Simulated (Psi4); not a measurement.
# PN (phosphorus nitride): M06-2X/aug-cc-pVTZ

What is the vertical ionisation energy of PN (phosphorus nitride) at M06-2X/aug-cc-pVTZ? 

The results are computed with Psi4 1.11.

**What was measured.**

NIST CCCBDB quotes, for the gas: dipole moment 2.75 D.

The results are compared with them further down.

## 1. Starting point

The species is PN (2 atoms), meant as a singlet with charge 0. As SMILES, `N#P`. The bond length is the measured one.

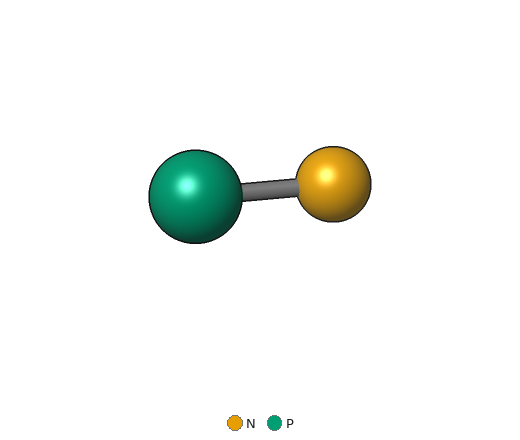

Viewed from a chosen angle; nitrogen amber, phosphorus teal.

## 2. The energy at M06-2X/aug-cc-pVTZ

input.inp reads:

```
memory 1600 mb

molecule geom {
  N      0.000000     0.000000     0.000000
  P      0.000000     0.000000     1.490866
  units angstrom
  symmetry c1
  no_reorient
  no_com
}

set reference rks
set puream true
set e_convergence 1e-09
set d_convergence 1e-08
set scf_type pk
set dft_radial_points 99
set dft_spherical_points 590

e, wfn = energy("m06-2x/aug-cc-pVTZ", return_wfn=True)
```

On the command line:

```
$ psi4 -n 1 input.inp input.out
```

input.out (excerpt; [...] marks lines left out):

```text
[...]
  Running in c1 symmetry.
[...]
  Nuclear repulsion =   37.269350243650337
[...]
  Multiplicity = 1
[...]
  Nalpha       = 11
  Nbeta        = 11
[...]
    Number of basis functions: 96
[...]
   @RKS iter   1:  -395.77599494660143   -3.34764e-01   8.02599e-03 DIIS/ADIIS
[...]
   @RKS iter  10:  -396.06041312983933   -1.14824e-10   8.81730e-09 DIIS
[...]
    Orbital Energies [Eh]
    ---------------------
    Doubly Occupied:
       1A    -78.103899     2A    -14.791172     3A     -6.905189
       4A     -5.018696     5A     -5.018696     6A     -5.016082
       7A     -0.954867     8A     -0.567305     9A     -0.395193
      10A     -0.392799    11A     -0.392799
[...]
  @RKS Final Energy:  -396.06041312983933
   => Energetics <=
    Nuclear Repulsion Energy =             37.2693502436503366
    One-Electron Energy =                -619.9151518567535959
    Two-Electron Energy =                 200.8662943171980544
    DFT Exchange-Correlation Energy =     -14.2809058339341099
    Empirical Dispersion Energy =           0.0000000000000000
    VV10 Nonlocal Energy =                  0.0000000000000000
    Total Energy =                       -396.0604131298393327
[...]
 Multipole Moments:
 ------------------------------------------------------------------------------------
     Multipole            Electronic (a.u.)      Nuclear  (a.u.)        Total (a.u.)
 ------------------------------------------------------------------------------------
 L = 1.  Multiply by 2.5417464519 to convert [e a0] to [Debye]
 Dipole X            :         -0.0000000            0.0000000           -0.0000000
 Dipole Y            :         -0.0000000            0.0000000           -0.0000000
 Dipole Z            :        -41.0703910           42.2599264            1.1895355
 Magnitude           :                                                    1.1895355
[...]
```

Run time: 12 s. Hardware: 1 thread of Intel Xeon Platinum 8488C (Sapphire Rapids), shared host; peak memory 0.95 GiB.

## 3. The doublet cation: energy and forces at UM06-2X/aug-cc-pVTZ

run.py reads:

```python
import psi4

psi4.set_memory(1600000000)
psi4.set_num_threads(1)
psi4.set_output_file('output.dat', False)

mol = psi4.geometry("""
1 2
N      0.000000     0.000000     0.000000
P      0.000000     0.000000     1.490866
symmetry c1
no_reorient
no_com
""")

psi4.set_options({
    'basis': 'aug-cc-pVTZ',
    'reference': 'uks',
    'puream': True,
    'e_convergence': 1e-09,
    'd_convergence': 1e-08,
    'scf_type': 'pk',
    'dft_radial_points': 99,
    'dft_spherical_points': 590,
    'maxiter': 100,
})

e_tot = psi4.gradient('M06-2X')
print('gradient / Eh bohr^-1')
print(e_tot.np.round(6))
```

On the command line:

```
$ python run.py
```

output.dat (excerpt; [...] marks lines left out):

```text
[...]
  Running in c1 symmetry.
[...]
  Nuclear repulsion =   37.269350243650337
[...]
  Multiplicity = 2
[...]
  Nalpha       = 11
  Nbeta        = 10
[...]
    Number of basis functions: 96
[...]
   @UKS iter   1:  -395.35110433844284    9.01268e-02   7.02329e-03 ADIIS/DIIS
[...]
   @UKS iter  15:  -395.62201118398218   -6.30962e-12   5.26306e-09 DIIS
[...]
   @S^2 Observed:                7.897682001E-01
[...]
  @UKS Final Energy:  -395.62201118398218
   => Energetics <=
    Nuclear Repulsion Energy =             37.2693502436503366
    One-Electron Energy =                -612.1983606419858006
    Two-Electron Energy =                 193.4191692562025651
    DFT Exchange-Correlation Energy =     -14.1121700418492892
    Empirical Dispersion Energy =           0.0000000000000000
    VV10 Nonlocal Energy =                  0.0000000000000000
    Total Energy =                       -395.6220111839821811
[...]
 Multipole Moments:
 ------------------------------------------------------------------------------------
     Multipole            Electronic (a.u.)      Nuclear  (a.u.)        Total (a.u.)
 ------------------------------------------------------------------------------------
 L = 1.  Multiply by 2.5417464519 to convert [e a0] to [Debye]
 Dipole X            :         -0.0000000            0.0000000           -0.0000000
 Dipole Y            :         -0.0000000            0.0000000           -0.0000000
 Dipole Z            :        -39.5523204           42.2599264            2.7076060
 Magnitude           :                                                    2.7076060
[...]
  -Total Gradient:
     Atom            X                  Y                   Z
    ------   -----------------  -----------------  -----------------
       1        0.000000000000    -0.000000000000    -0.025484894869
       2        0.000000000000    -0.000000000000     0.025428564103
[...]
```

On the terminal:

```text
gradient / Eh bohr^-1
[[ 0.       -0.       -0.025485]
 [ 0.       -0.        0.025429]]
```

It took 30 s on 1 thread of Intel Xeon Platinum 8488C (Sapphire Rapids), shared host; peak memory 0.94 GiB.

## 4. What came out

At M06-2X/aug-cc-pVTZ:

```
                                          quantity          value
                          singlet PN: total energy  -396.06041 Eh
                         singlet PN: dipole moment         3.02 D
                           singlet PN: HOMO energy      -10.69 eV
                           singlet PN: LUMO energy       -1.47 eV
                         singlet PN: HOMO–LUMO gap        9.22 eV
                      doublet cation: total energy  -395.62201 Eh
doublet cation: HOMO energy (highest over α and β)      -19.02 eV
 doublet cation: LUMO energy (lowest over α and β)      -12.75 eV
                              doublet cation: ⟨S²⟩          0.790
          doublet cation: largest force on an atom     1.310 eV/Å
vertical ionisation energy (to the doublet cation)      11.930 eV
```

Removing an electron at fixed nuclei costs 11.93 eV (275 kcal/mol). The negative HOMO energy of the first species, 10.69 eV, lies 1.24 eV below that difference. At M06-2X/aug-cc-pVTZ: Experiment gives 2.75 D for the dipole moment (NIST CCCBDB), so the computed value is 0.27 D (10 %) too high.
